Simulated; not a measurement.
**C2H5LiO: single-point calculation**

System: C2H5LiO.
Method: RKS PBE0-D4/def2-TZVPP.

The geometry comes from this level: PBE0-D4/def2-TZVP.

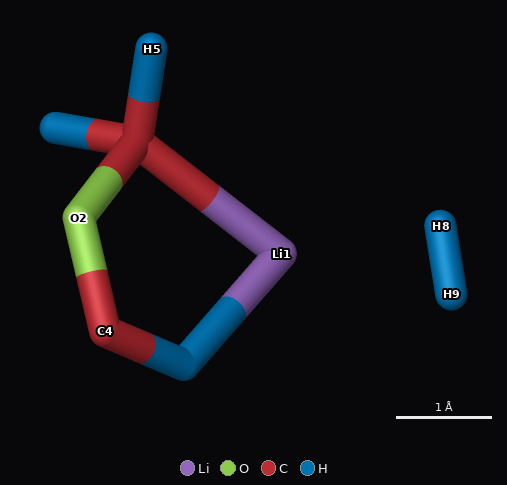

**Figure 1.** The input geometry (stick view, seen at a tilt; atoms are numbered from 1 in the order of the input). Sticks mark near contacts. Bond lengths as drawn: C–H 1.10 to 1.18 Å, C–Li 2.01 Å, C–O 1.26 to 1.51 Å, H–H 0.75 Å and H–Li 1.97 Å.

Input file:
```yaml
crystal:
  periodic: [false, false, false]
  atoms:
    - {symbol: Li, position_ang: [-0.170138, -0.574759, 0.800479]}
    - {symbol: O, position_ang: [-0.339119, 1.260720, -1.255268]}
    - {symbol: C, position_ang: [0.694464, 0.261747, -0.807199]}
    - {symbol: C, position_ang: [-1.516251, 1.308307, -0.820994]}
    - {symbol: H, position_ang: [1.603177, 0.873226, -0.748731]}
    - {symbol: H, position_ang: [0.835668, -0.346277, -1.710460]}
    - {symbol: H, position_ang: [-1.636968, 0.468959, -0.004604]}
    - {symbol: H, position_ang: [0.523794, -1.798306, 2.361059]}
    - {symbol: H, position_ang: [-0.194336, -1.747777, 2.571761]}
basis:
  gaussian: {orbitals: def2-TZVPP}
hamiltonian: {xc: pbe0, dispersion: d4}
output: {orbitals: {seedname: orbitals}}
```

Machine: 2 threads of Arm Neoverse V1, 23 GiB of memory available, shared host.

Launch command:
```bash
dft run in.yaml --threads 2 --pin off --events-out ev --progress --plain --max-ram 4352MiB
```

What the program printed:
```
Functional definition: PBE0
  name "PBE0"
  cite "Adamo & Barone, J. Chem. Phys. 110, 6158 (1999) doi:10.1063/1.478522"
  cite "Perdew, Burke & Ernzerhof, Phys. Rev. Lett. 77, 3865 (1996) doi:10.1103/PhysRevLett.77.3865"
  parent pbe
  parameter a = 0.25
  parameter kappa = 0.804
  parameter beta = 0.06672455060314922
  exchange = (1 - a)*pbe_x(kappa = kappa, mu = beta*pi^2/3) + a*exact_x
  correlation = pbe_c(beta = beta)
951 factors; their error is unknown
mean field evaluation 1: about -4393.1827 eV, gradient 4.7e1 eV
mean field evaluation 2: about -4385.5554 eV, gradient 7.0e1 eV
mean field evaluation 4: about -4398.5745 eV, gradient 6.3e0 eV
mean field evaluation 8: about -4398.6465 eV, gradient 4.3e-1 eV
mean field evaluation 16: about -4398.6468 eV, gradient 1.8e-5 eV
mean field -4398.64678523 eV, -161.6472878473 hartree, gradient 1.8e-5 eV, S^2 0.000000; 0 other end points of the search recorded, 0 dependent functions left out
reference -4398.64682726 eV, -161.6472893918 hartree; 14, 14 occupied and 168, 168 virtual orbitals, 951 factors
Total energy: -4398.73915554 eV, -161.6506823935 hartree
```

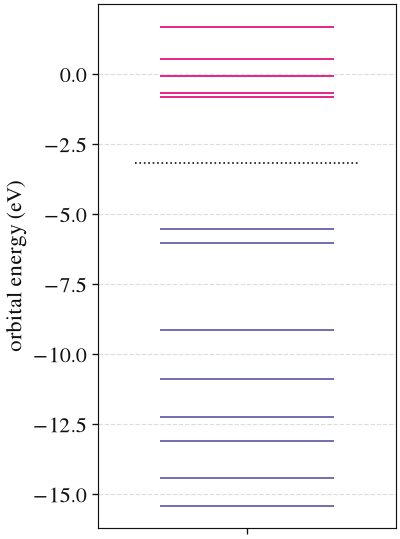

**Figure 2.** Orbital energies near the frontier; the dotted line parts filled from empty levels, and levels within 0.02 eV of each other stand side by side. Highest filled −5.54 eV, lowest empty −0.82 eV, 4.72 eV apart.

Summary:

```tsv
quantity	value
outcome	converged
total energy	−4398.7392 eV
mean-field energy	−4398.6468 eV
dispersion energy	−0.0923 eV
SCF solution under orbital rotations	stable
HOMO	−5.54 eV
LUMO	−0.82 eV
wall time	2.3 s (CPU time 4.4 s)
peak memory	0.29 GiB
```
